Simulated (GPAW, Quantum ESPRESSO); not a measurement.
# X-ray absorption near the K edge of P beside the emission into the same level

P in the trigonal space group R3̄m; a = 3.451 Å and c = 9.389 Å. Nearest to the absorbing atom are three P at 2.29 Å. The P K edge was computed with LDA in GPAW, from dipole transitions into the empty bands. The core level stays filled, so the final states are those of the ground state. Each line is drawn as a Gaussian of 0.9 eV full width that widens to 3.5 eV at 25 eV.

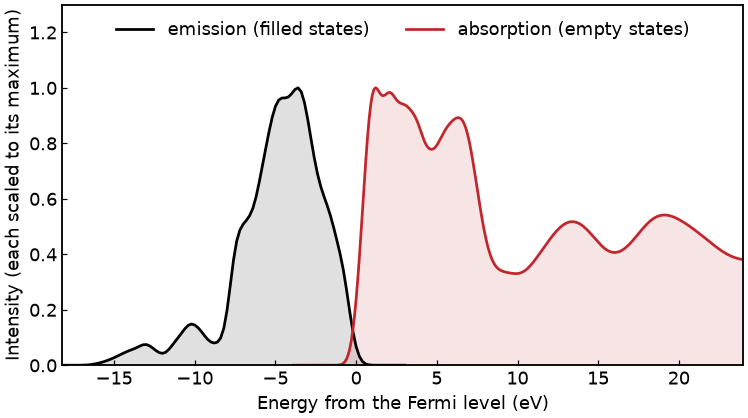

The emission is strongest 3.6 eV below the Fermi level, the absorption 1.2 eV above it. There is no gap on the mesh used, so the filled and empty parts meet. Both parts show p states of the P atom: emission the filled ones, absorption the empty ones. Small even ripples can come from the mesh. The missing core hole would change the absorption, in the first few eV most of all. The run says nothing on whether this crystal structure is the stable one.

The underlying crystal structure is not the ambient form of P, or its cell was measured under non-ambient conditions.

Wall times of the underlying runs (LDA, P, 2 atoms), all on 4 MPI ranks of Arm Neoverse V1, shared host:

| program | run | k-mesh | cutoff | spectrum's k-mesh | empty bands | wall time |
| --- | --- | --- | --- | --- | --- | --- |
| Quantum ESPRESSO's pw.x | SCF | 9×9×9 | 40 Ry | – | – | 3.8 s |
| GPAW | core-level spectrum | 12×12×12 | 500 eV | 11×11×11 | 23 | – |

[This study's Quantum ESPRESSO runs used version 7.5.]
